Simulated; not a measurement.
# GaSb: energy landscapes, part 2 of 3

Aim: for GaSb, disturb the structure and relax it again and break the symmetry and see whether a relaxation comes back.

DFT PBE, scalar-relativistic, plane waves, PAW. Earlier steps stand in the parts before.

**6. Relaxing from there**

The COD entry's cell or inner coordinates are ideal or old and differ from later refinements, so a difference from it is no clean test against experiment.

Input file input.yaml:

```yaml
crystal:
  lattice:
    - [0.0, 3.1069206315, 3.1069206315]
    - [3.1069206315, 0.0, 3.1069206315]
    - [3.1069206315, 3.1069206315, 0.0]
  atoms:
    - { symbol: Ga, position: [0.0120621533, 0.0077466378, -0.0194181494] }
    - { symbol: Sb, position: [0.7379378467, 0.7422533622, 0.7694181494] }
basis:
  ecutwfc: 420
kpoints:
  mp_grid: { grid: [10, 10, 10] }
hamiltonian:
  xc: pbe
scf:
  occupations: { method: gaussian, width: 0.15 }
output:
  forces: true
  stress: true
  eigenvalues: true
relax:
  adjacent_minimum: "off"
  f_tol: 0.01
  max_steps: 80
  cell: { stress_tol: 0.1 }
```

Command:

```
dft run input.yaml --threads 2 --pin off --max-ram 5120MiB --backend cpu --events-out ev --progress --plain --runs-dir out
```

Log:

```text
Warning: RAYON_NUM_THREADS=2 ignored (pool sized by the plan → 2); use --threads N
Engine: dft, x86_64-unknown-linux-gnu
Pseudopotentials: kind: paw
Pseudopotential: Ga, paw, valence charge 13, recommended cutoff 420 eV (normal), Ga.paw
Pseudopotential: Sb, paw, valence charge 15, recommended cutoff 420 eV (normal), Sb.paw
Functional definition: PBE
  parameter kappa = 0.804
  parameter beta = 0.06672455060314922
  exchange = pbe_x(kappa = kappa, mu = beta*pi^2/3)
  correlation = pbe_c(beta = beta)
Crystal: 2 atoms, lattice volume = 59.982 Å³
Basis set: ecut = 420 eV, 1211 PW (Γ), exchange–correlation on 60×60×60 points (8 copies of the dense FFT grid, shifted against one another)
Bands: 18, of which v1, the nominal top of the filled ones, is band 14 counted from 1 (13 counted from 0)
Symmetry: 1 space group operations
Space group: P1 (ITA 1), of the structure as read, at distance tolerance 3.9e-5 Å
k-points: 504 of 1000 (time reversal used)
Non-local potential: Ga, projectors of the file, l = 0: 2, l = 1: 2, l = 2: 3, l = 3: 1
Non-local potential: Sb, projectors of the file, l = 0: 2, l = 1: 2, l = 2: 2, l = 3: 2
PAW form: soft (Blöchl's): semilocal exchange-correlation on the pseudo side does not see the compensation charge
PAW one-centre angular grid: Ga, 590 points (default); XC on 64 Gauss nodes
PAW one-centre angular grid: Sb, 590 points (default); XC on 64 Gauss nodes
Initial density: superposition of atomic densities (neutral atoms: chi_scale 0, normalization atom), corrected by the library's trained network
Initial wavefunctions: pseudopotential atomic-orbital guess
Functional: x = pbe(κ = 0.804, μ = 0.2195149727645171), c = pbe(β = 0.06672455060314922)
SCF iter   1: F=—  HF=-10267.767889 eV  |F-HF|=—  |Δ(HF+E_count)|=         —  Δρ=1.35e-3  dr2=1.89e-3  ethr=1.77e-3  ⟨swp⟩=5.2  Hψ=44482  notcnv=0
preconditioner: auto → Kerker (q_TF=auto, 2.403 Å⁻¹)  [metal: Δε(μ)=0.065 eV  Ē_g=14.401 eV  σ=0.150 eV  W_gap=0.24  n_scr=14 (ndim 8)  ℏωp=20.3 eV  f_vac=0.103  D(μ)=0.11/eV (n_scr^D=0)]
SCF iter   2: F=—  HF=-10267.766567 eV  |F-HF|=—  |Δ(HF+E_count)|=   1.32e-3  Δρ=9.51e-4  dr2=1.04e-3  ethr=6.75e-6  ⟨swp⟩=2.8  Hψ=21434  notcnv=0
SCF iter   3: F=—  HF=-10267.766472 eV  |F-HF|=—  |Δ(HF+E_count)|=   9.47e-5  Δρ=5.39e-4  dr2=3.71e-4  ethr=3.73e-6  ⟨swp⟩=2.0  Hψ=11592  notcnv=0
SCF iter   4: F=—  HF=-10267.766461 eV  |F-HF|=—  |Δ(HF+E_count)|=   1.10e-5  Δρ=3.34e-4  dr2=5.73e-5  ethr=1.33e-6  ⟨swp⟩=3.0  Hψ=16166  notcnv=0
SCF iter   5: F=—  HF=-10267.766470 eV  |F-HF|=—  |Δ(HF+E_count)|=   9.54e-6  Δρ=1.40e-4  dr2=1.70e-5  ethr=2.05e-7  ⟨swp⟩=2.0  Hψ=16125  notcnv=0
SCF iter   6: F=—  HF=-10267.766489 eV  |F-HF|=—  |Δ(HF+E_count)|=   1.81e-5  Δρ=4.45e-5  dr2=1.73e-6  ethr=6.06e-8  ⟨swp⟩=2.0  Hψ=13618  notcnv=0
SCF iter   7: F=—  HF=-10267.766492 eV  |F-HF|=—  |Δ(HF+E_count)|=   3.10e-6  Δρ=2.31e-5  dr2=1.73e-7  ethr=6.16e-9  ⟨swp⟩=2.0  Hψ=13619  notcnv=0
SCF iter   8: F=-10267.766492 eV  HF=-10267.766492 eV  |F-HF|=7.09e-10  |Δ(HF+E_count)|=   2.65e-7  Δρ=5.48e-6  dr2=1.86e-8  ethr=3.57e-10  ⟨swp⟩=5.8  Hψ=40030  notcnv=0
SCF 1 converged in 8 iterations: F = -10267.766492 eV  dr2 = 1.86e-8
relax step   1: F+E_penalty+E_count = -10267.76649193 eV  Δ(F+E_penalty+E_count) = +0.000e0 eV  max|allowed force component| = 8.076e-1 eV/Å  Δτ_max = 0.0000 Å  P = +0.402 GPa  Ω = 59.982 Å³  (8 SCF iters, dr2 threshold 1.00e-7 eV, accepted)
Crystal: 2 atoms, lattice volume = 58.719 Å³
Basis set: ecut = 420 eV, 1155 PW (Γ), exchange–correlation on 60×60×60 points (8 copies of the dense FFT grid, shifted against one another)
Initial density: handed on by an earlier stage of this run
Initial wavefunctions: those handed on with the density
iter 1 solved again at ethr=1.13e-4 eV; its pass at ethr=3.10e-3 eV (dr2=3.15e-2 eV) is discarded
SCF iter   1: F=—  HF=-10267.711245 eV  |F-HF|=—  |Δ(HF+E_count)|=         —  Δρ=1.24e-2  dr2=3.16e-2  ethr=1.13e-4  ⟨swp⟩=1.0  Hψ=62011  notcnv=0
preconditioner: auto → Kerker (q_TF=auto, 2.412 Å⁻¹)  [metal: Δε(μ)=0.022 eV  Ē_g=14.532 eV  σ=0.150 eV  W_gap=0.08  n_scr=14 (ndim 8)  ℏωp=20.6 eV  f_vac=0.084  D(μ)=0.13/eV (n_scr^D=0)]
SCF iter   2: F=—  HF=-10267.708101 eV  |F-HF|=—  |Δ(HF+E_count)|=   3.14e-3  Δρ=6.63e-3  dr2=1.12e-2  ethr=1.13e-4  ⟨swp⟩=1.0  Hψ=9072  notcnv=0
SCF iter   3: F=—  HF=-10267.708350 eV  |F-HF|=—  |Δ(HF+E_count)|=   2.49e-4  Δρ=1.13e-3  dr2=1.06e-3  ethr=4.01e-5  ⟨swp⟩=2.0  Hψ=11640  notcnv=0
SCF iter   4: F=—  HF=-10267.708220 eV  |F-HF|=—  |Δ(HF+E_count)|=   1.30e-4  Δρ=7.50e-4  dr2=4.23e-4  ethr=3.78e-6  ⟨swp⟩=2.0  Hψ=13223  notcnv=0
SCF iter   5: F=—  HF=-10267.708221 eV  |F-HF|=—  |Δ(HF+E_count)|=   1.38e-6  Δρ=3.23e-4  dr2=1.07e-4  ethr=1.51e-6  ⟨swp⟩=2.0  Hψ=11970  notcnv=0
SCF iter   6: F=—  HF=-10267.708253 eV  |F-HF|=—  |Δ(HF+E_count)|=   3.14e-5  Δρ=9.41e-5  dr2=1.01e-5  ethr=3.83e-7  ⟨swp⟩=2.0  Hψ=13599  notcnv=0
SCF iter   7: F=—  HF=-10267.708260 eV  |F-HF|=—  |Δ(HF+E_count)|=   7.24e-6  Δρ=2.74e-5  dr2=6.88e-7  ethr=3.62e-8  ⟨swp⟩=3.0  Hψ=15057  notcnv=0
SCF iter   8: F=-10267.708261 eV  HF=-10267.708261 eV  |F-HF|=5.69e-8  |Δ(HF+E_count)|=   7.52e-7  Δρ=7.77e-6  dr2=5.89e-8  ethr=7.14e-10  ⟨swp⟩=6.3  Hψ=43453  notcnv=0
SCF 2 converged in 8 iterations: F = -10267.708261 eV  dr2 = 5.89e-8
relax step   2: F+E_penalty+E_count = -10267.70826077 eV  Δ(F+E_penalty+E_count) = +5.823e-2 eV  max|allowed force component| = 1.059e0 eV/Å  Δτ_max = 0.1650 Å  P = +1.620 GPa  Ω = 58.719 Å³  energy of the carried Pulay correction = +2.624e-4 eV  (8 SCF iters, dr2 threshold 2.00e-7 eV, rejected (line search))
Crystal: 2 atoms, lattice volume = 59.410 Å³
Basis set: ecut = 420 eV, 1187 PW (Γ), exchange–correlation on 60×60×60 points (8 copies of the dense FFT grid, shifted against one another)
iter 1 solved again at ethr=3.50e-5 eV; its pass at ethr=3.10e-3 eV (dr2=9.80e-3 eV) is discarded
SCF iter   1: F=—  HF=-10267.838888 eV  |F-HF|=—  |Δ(HF+E_count)|=         —  Δρ=7.08e-3  dr2=9.84e-3  ethr=3.50e-5  ⟨swp⟩=1.0  Hψ=62019  notcnv=0
preconditioner: auto → none  [insulator: Δε(μ)=0.310 eV  Ē_g=14.443 eV  σ=0.150 eV  W_gap=0.72  n_scr=14 (ndim 8)  ℏωp=20.4 eV  f_vac=0.094  D(μ)=0.04/eV (n_scr^D=0)  ε∞_Penn≈3.0]
SCF iter   2: F=—  HF=-10267.837887 eV  |F-HF|=—  |Δ(HF+E_count)|=   1.00e-3  Δρ=3.13e-3  dr2=1.89e-3  ethr=3.50e-5  ⟨swp⟩=2.0  Hψ=12051  notcnv=0
SCF iter   3: F=—  HF=-10267.838158 eV  |F-HF|=—  |Δ(HF+E_count)|=   2.71e-4  Δρ=5.09e-4  dr2=1.30e-4  ethr=6.76e-6  ⟨swp⟩=2.0  Hψ=13050  notcnv=0
SCF iter   4: F=—  HF=-10267.838090 eV  |F-HF|=—  |Δ(HF+E_count)|=   6.81e-5  Δρ=1.60e-4  dr2=9.77e-6  ethr=4.65e-7  ⟨swp⟩=2.0  Hψ=13609  notcnv=0
SCF iter   5: F=—  HF=-10267.838089 eV  |F-HF|=—  |Δ(HF+E_count)|=   3.38e-7  Δρ=4.35e-5  dr2=6.47e-7  ethr=3.49e-8  ⟨swp⟩=2.0  Hψ=13607  notcnv=0
SCF iter   6: F=—  HF=-10267.838091 eV  |F-HF|=—  |Δ(HF+E_count)|=   1.22e-6  Δρ=7.48e-6  dr2=2.41e-8  ethr=2.31e-9  ⟨swp⟩=2.1  Hψ=15936  notcnv=0
SCF iter   7: F=—  HF=-10267.838091 eV  |F-HF|=—  |Δ(HF+E_count)|=   6.43e-9  Δρ=2.05e-6  dr2=1.89e-9  ethr=8.60e-11  ⟨swp⟩=2.0  Hψ=16130  notcnv=0
SCF iter   8: F=-10267.838091 eV  HF=-10267.838091 eV  |F-HF|=2.18e-11  |Δ(HF+E_count)|=  8.37e-11  Δρ=3.13e-7  dr2=3.09e-11  ethr=1.00e-12  ⟨swp⟩=4.0  Hψ=40415  notcnv=0
SCF 3 converged in 8 iterations: F = -10267.838091 eV  dr2 = 3.09e-11
relax step   3: F+E_penalty+E_count = -10267.83809072 eV  Δ(F+E_penalty+E_count) = -7.160e-2 eV  max|allowed force component| = 9.654e-3 eV/Å  Δτ_max = 0.0741 Å  P = +0.441 GPa  Ω = 59.410 Å³  energy of the carried Pulay correction = +1.181e-4 eV  (8 SCF iters, accepted)
Crystal: 2 atoms, lattice volume = 59.946 Å³
iter 1 solved again at ethr=4.05e-7 eV; its pass at ethr=3.10e-3 eV (dr2=1.14e-4 eV) is discarded
SCF iter   1: F=—  HF=-10267.838824 eV  |F-HF|=—  |Δ(HF+E_count)|=         —  Δρ=2.92e-4  dr2=6.15e-5  ethr=4.05e-7  ⟨swp⟩=3.3  Hψ=55390  notcnv=0
preconditioner: auto → none  [insulator: Δε(μ)=0.313 eV  Ē_g=14.376 eV  σ=0.150 eV  W_gap=0.74  n_scr=14 (ndim 8)  ℏωp=20.3 eV  f_vac=0.098  D(μ)=0.04/eV (n_scr^D=0)  ε∞_Penn≈3.0]
SCF iter   2: F=—  HF=-10267.838824 eV  |F-HF|=—  |Δ(HF+E_count)|=   4.00e-8  Δρ=1.40e-4  dr2=1.17e-5  ethr=2.20e-7  ⟨swp⟩=1.2  Hψ=9169  notcnv=0
SCF iter   3: F=—  HF=-10267.838828 eV  |F-HF|=—  |Δ(HF+E_count)|=   3.93e-6  Δρ=4.14e-5  dr2=1.26e-6  ethr=4.19e-8  ⟨swp⟩=2.0  Hψ=13609  notcnv=0
SCF iter   4: F=-10267.838827 eV  HF=-10267.838827 eV  |F-HF|=8.96e-9  |Δ(HF+E_count)|=   4.96e-7  Δρ=1.21e-5  dr2=7.03e-8  ethr=7.14e-10  ⟨swp⟩=7.2  Hψ=48667  notcnv=0
SCF 4 converged in 4 iterations: F = -10267.838827 eV  dr2 = 7.03e-8
relax step   4: F+E_penalty+E_count = -10267.83882749 eV  Δ(F+E_penalty+E_count) = -7.368e-4 eV  max|allowed force component| = 5.589e-4 eV/Å  Δτ_max = 0.0009 Å  P = +0.029 GPa  Ω = 59.946 Å³  energy of the carried Pulay correction = +7.374e-6 eV  (4 SCF iters, dr2 threshold 2.00e-7 eV, accepted)
Initial wavefunctions: pseudopotential atomic-orbital guess (no wavefunctions were taken with the density)
iter 1 solved again at ethr=3.06e-7 eV; its pass at ethr=3.10e-3 eV (dr2=8.56e-5 eV) is discarded
SCF iter   1: F=—  HF=-10267.838817 eV  |F-HF|=—  |Δ(HF+E_count)|=         —  Δρ=1.21e-5  dr2=6.33e-8  ethr=3.06e-7  ⟨swp⟩=3.0  Hψ=67227  notcnv=0
eigensolver tolerance schedule: the retry pair's looser diagonalisation over-reported the residual by 1350.69 of it (diagonalisation noise at 0.15 of the residual, at the tolerance the schedule requests for it); recorded, not acted on — ethr = c·dr2/N_el stays at c = 1.0e-1
preconditioner: auto → none  [insulator: Δε(μ)=0.313 eV  Ē_g=14.379 eV  σ=0.150 eV  W_gap=0.74  n_scr=14 (ndim 8)  ℏωp=20.3 eV  f_vac=0.095  D(μ)=0.04/eV (n_scr^D=0)  ε∞_Penn≈3.0]
SCF iter   2: F=—  HF=-10267.838818 eV  |F-HF|=—  |Δ(HF+E_count)|=   4.66e-7  Δρ=5.77e-6  dr2=1.24e-8  ethr=2.26e-10  ⟨swp⟩=2.9  Hψ=17590  notcnv=0
SCF iter   3: F=—  HF=-10267.838818 eV  |F-HF|=—  |Δ(HF+E_count)|=   1.58e-8  Δρ=2.63e-6  dr2=3.31e-9  ethr=4.44e-11  ⟨swp⟩=2.0  Hψ=13559  notcnv=0
SCF iter   4: F=—  HF=-10267.838818 eV  |F-HF|=—  |Δ(HF+E_count)|=   6.09e-9  Δρ=3.98e-7  dr2=1.24e-10  ethr=1.18e-11  ⟨swp⟩=2.0  Hψ=13617  notcnv=0
SCF iter   5: F=-10267.838818 eV  HF=-10267.838818 eV  |F-HF|=1.82e-12  |Δ(HF+E_count)|=  1.64e-11  Δρ=9.40e-8  dr2=7.42e-12  ethr=1.00e-12  ⟨swp⟩=5.0  Hψ=32115  notcnv=0
SCF 5 converged in 5 iterations: F = -10267.838818 eV  dr2 = 7.42e-12
relax step   5: F+E_penalty+E_count = -10267.83881767 eV  Δ(F+E_penalty+E_count) = +9.829e-6 eV  max|allowed force component| = 5.580e-4 eV/Å  Δτ_max = 0.0000 Å  P = +0.029 GPa  Ω = 59.946 Å³  stress off target by 4.08e-2 GPa  SCF on the basis re-selected at this cell (its energy is not comparable with the rows above)  (5 SCF iters)
basis re-selected at this cell: Δ(F+E_penalty+E_count) = +9.829e-6 eV, ΔP = +0.000 GPa vs the last step (what re-selecting the basis moved, of the pressure what is left beyond the Pulay correction that the steps carried, after the strain that the cell walked since its last selection, with what the two solves' SCF thresholds leave and, on support functions, any second-order correction that the steps lacked; it is no measure of the basis error at this ecutwfc). This SCF's stress stands 4.08e-2 GPa from its target on what of the cell is left free (relax.cell.stress_tol is 1.00e-1 GPa) and its largest allowed force component is 5.58e-4 eV/Å (relax.f_tol is 1.00e-2 eV/Å): within both
SCF converged after 5 iterations
Free energy (F): -10267.838818 eV
Harris-Foulkes:  -10267.838818 eV  (|F-HF|=1.82e-12)
Internal energy: -10267.838397 eV  (E = F + TS)
E sigma→0 (E₀):  -10267.838607 eV
Entropy (-TS):   -0.000421 eV (-0.210 meV/atom)
Fermi energy:    7.198306 eV
--- Per-component energies (eV) ---
  E_band       = -274.705918
  E_kinetic    = 322.003883
  E_local      = -3975.029122  (includes V_loc(G=0)·N_el)
  E_nonlocal   = 786.985343
  E_hartree    = 1825.684659
  E_xc         = -206.858615
  E_vxc        = -153.321387  (∫ρ·V_xc dr)
  E_paw        = -6564.681712  (= ΣΔE_a)
  E_vpaw       = -906.713899  (= ΣTr[D̂ρ^β])
  E_aug_tail   = -0.000123  (compensation charges beyond the density's cutoff)
  E_ewald      = -2455.942710
  E_smearing   = -0.000421  (= −TS)
  E_closure    = 0.000000  (closes the sum)
  Σ components = -10267.838818   (vs F -10267.838818, Δ=0.00e0)
--- Forces (eV/Å), atoms counted from 1 ---
  atom   1  Ga     0.00043525     0.00055795    -0.00037366
  atom   2  Sb    -0.00043522    -0.00055797     0.00037361
  max |Σ_I F_I| component: 4.35e-8 eV/Å
--- Stress (GPa, compression-positive) ---
        0.033515      -0.001692      -0.004994
       -0.001692       0.040375      -0.002090
       -0.004994      -0.002090       0.013838
  P = ⅓ Tr σ = 0.0292 GPa (0.292 kbar)
--- Band table (eV; the first three rows and the last of 504) ---
  k-point 0: bands = ["-21.5713", "-21.5713", "-21.5712", "-21.5554", "-21.5554", "-7.7939", "-7.7939", "-7.7938", "-7.7513", "-7.7512", "-4.0435", "6.8368", "7.1210", "7.1242", "7.1250", "9.9205", "9.9212", "9.9228"]
  k-point 1: bands = ["-21.5712", "-21.5710", "-21.5710", "-21.5554", "-21.5554", "-7.7962", "-7.7929", "-7.7928", "-7.7514", "-7.7513", "-3.9464", "5.4683", "6.9637", "6.9669", "7.9229", "10.1416", "10.1418", "10.2559"]
  k-point 2: bands = ["-21.5710", "-21.5704", "-21.5704", "-21.5552", "-21.5552", "-7.8021", "-7.7902", "-7.7902", "-7.7516", "-7.7516", "-3.6646", "3.9081", "6.6346", "6.6383", "7.9438", "10.5744", "10.5748", "11.4016"]
  k-point 503: bands = ["-21.5707", "-21.5691", "-21.5690", "-21.5547", "-21.5547", "-7.8173", "-7.7844", "-7.7843", "-7.7513", "-7.7511", "-2.5353", "0.9853", "6.0427", "6.0460", "7.4404", "10.8830", "10.8862", "13.6294"]
--- Relaxed structure (4 steps of the walk, 3 accepted, 1 SCFs on fresh bases) ---
  F+E_penalty+E_count = -10267.83881767 eV   max|allowed force component| = 5.580e-4 eV/Å   (the final SCF, on the basis selected at the relaxed cell)
  cell:  # Å, volume = 59.9461 Å³
    - [0.00030484200280034355, 3.1055994389587624, 3.1075880114006647]
    - [3.1062523172689818, 0.00016821102144922446, 3.1077246423820157]
    - [3.1060188277772487, 3.1055025804483805, 0.000401700513182334]
  atoms:
    - { symbol: Ga, position: [-4.845681655796867e-6, 1.0121168703149012e-5, -3.178814036168187e-5] }
    - { symbol: Sb, position: [0.7500048456816557, 0.7499898788312965, 0.7500317881403614] }
```

Wall time 2 min (2 threads of Intel Xeon Platinum 8488C (Sapphire Rapids), shared host); peak memory 0.94 GiB.

The steps of the relaxation:

| step | energy from step 1 (eV/cell) | largest force component (eV/Å) | pressure (GPa) | volume (Å³) |
| --- | --- | --- | --- | --- |
| 1 | 0.0000 | 0.8076 | 0.40 | 59.98 |
| 2 | 0.0582 | 1.0594 | 1.62 | 58.72 |
| 3 | -0.0716 | 0.0097 | 0.44 | 59.41 |
| 4 | -0.0723 | 0.0006 | 0.03 | 59.95 |
| 5 | -0.0723 | 0.0006 | 0.03 | 59.95 |

Step 1 is the start. Step 5 repeats the geometry before it on a plane-wave basis chosen anew for that cell, so its energy need not be comparable with the rows above. Step 2 was tried and not accepted.

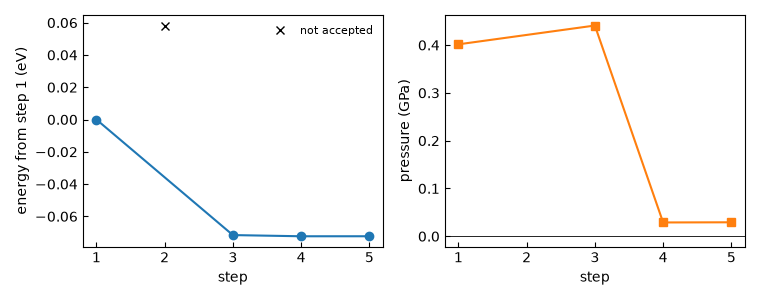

Energy and pressure along the relaxation.

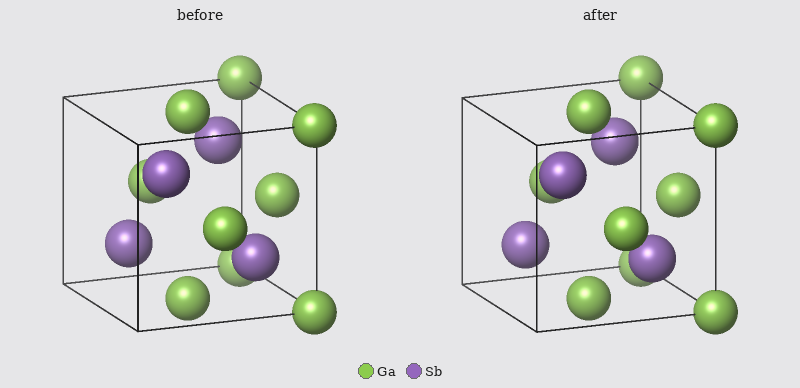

Before and after, at one scale. The change is too small to see at this scale.

|  | before | after | change |
| --- | --- | --- | --- |
| a (Å) | 4.394 | 4.393 | 0.0 % |
| b (Å) | 4.394 | 4.394 | 0.0 % |
| c (Å) | 4.394 | 4.392 | 0.0 % |
| γ (°) | 60.00 | 59.98 | 0.0 % |
| volume (Å³/atom) | 29.99 | 29.97 | -0.1 % |
| shortest distance (Å) | 2.607 | 2.690 | +3.2 % |
| space group (0.01 Å) | P1 | F-43m | changed |

**7. The disturbance**

All atoms moved at random, sigma 0.4 Å a component. Displacements in the unstrained cell, with the mean shift removed:

| atom | ux (Å) | uy (Å) | uz (Å) |
| --- | --- | --- | --- |
| Ga1 | -0.188 | -0.061 | -0.172 |
| Sb2 | 0.188 | 0.061 | 0.172 |

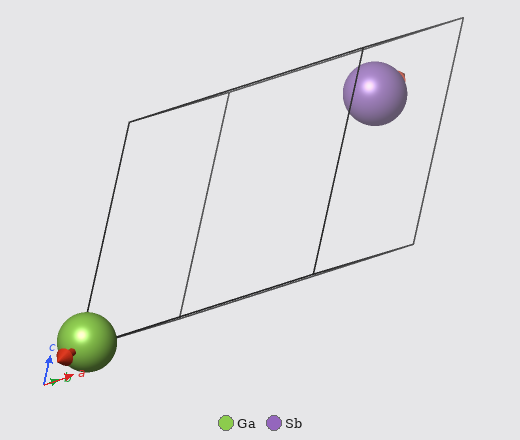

The displacements as arrows, enlarged. Each atom of the cell is drawn once.

**8. The disturbed cell, one point**

Input file input.yaml:

```yaml
crystal:
  lattice:
    - [0.0, 3.1069206315, 3.1069206315]
    - [3.1069206315, 0.0, 3.1069206315]
    - [3.1069206315, 3.1069206315, 0.0]
  atoms:
    - { symbol: Ga, position: [-0.0072488487, -0.0481802629, -0.0122883574] }
    - { symbol: Sb, position: [0.7572488487, 0.7981802629, 0.7622883574] }
basis:
  ecutwfc: 420
kpoints:
  mp_grid: { grid: [10, 10, 10] }
hamiltonian:
  xc: pbe
scf:
  occupations: { method: gaussian, width: 0.15 }
output:
  forces: true
  stress: true
  eigenvalues: true
```

Command:

```
dft run input.yaml --threads 2 --pin off --max-ram 5120MiB --backend cpu --events-out ev --progress --plain --runs-dir out
```

Log, shortened:

```text
Warning: RAYON_NUM_THREADS=2 ignored (pool sized by the plan → 2); use --threads N
[...]
[... 4 set-up lines as earlier in the session ...]
[...]
Crystal: 2 atoms, lattice volume = 59.982 Å³
[...]
  atom   2  Sb    -3.78915299    -3.84144762    -3.74307414
[...]
--- Stress (GPa, compression-positive) ---
        5.673716      10.329276       8.459651
       10.329276       9.986460      10.819859
        8.459651      10.819859       6.272990
  P = ⅓ Tr σ = 7.3111 GPa (73.111 kbar)
--- Band table (eV; the first three rows and the last of 504) ---
  k-point 0: bands = ["-21.8529", "-21.7517", "-21.7210", "-21.6430", "-21.6417", "-8.4106", "-8.2506", "-8.2377", "-8.1602", "-8.1584", "-4.2447", "5.5344", "6.8240", "7.5193", "7.7090", "9.3291", "9.6299", "11.4648"]
[...]
```

Run time: 23 s. Hardware: 2 threads of Intel Xeon Platinum 8488C (Sapphire Rapids), shared host; peak memory 0.83 GiB.

(Continued in part 3 of 3.)
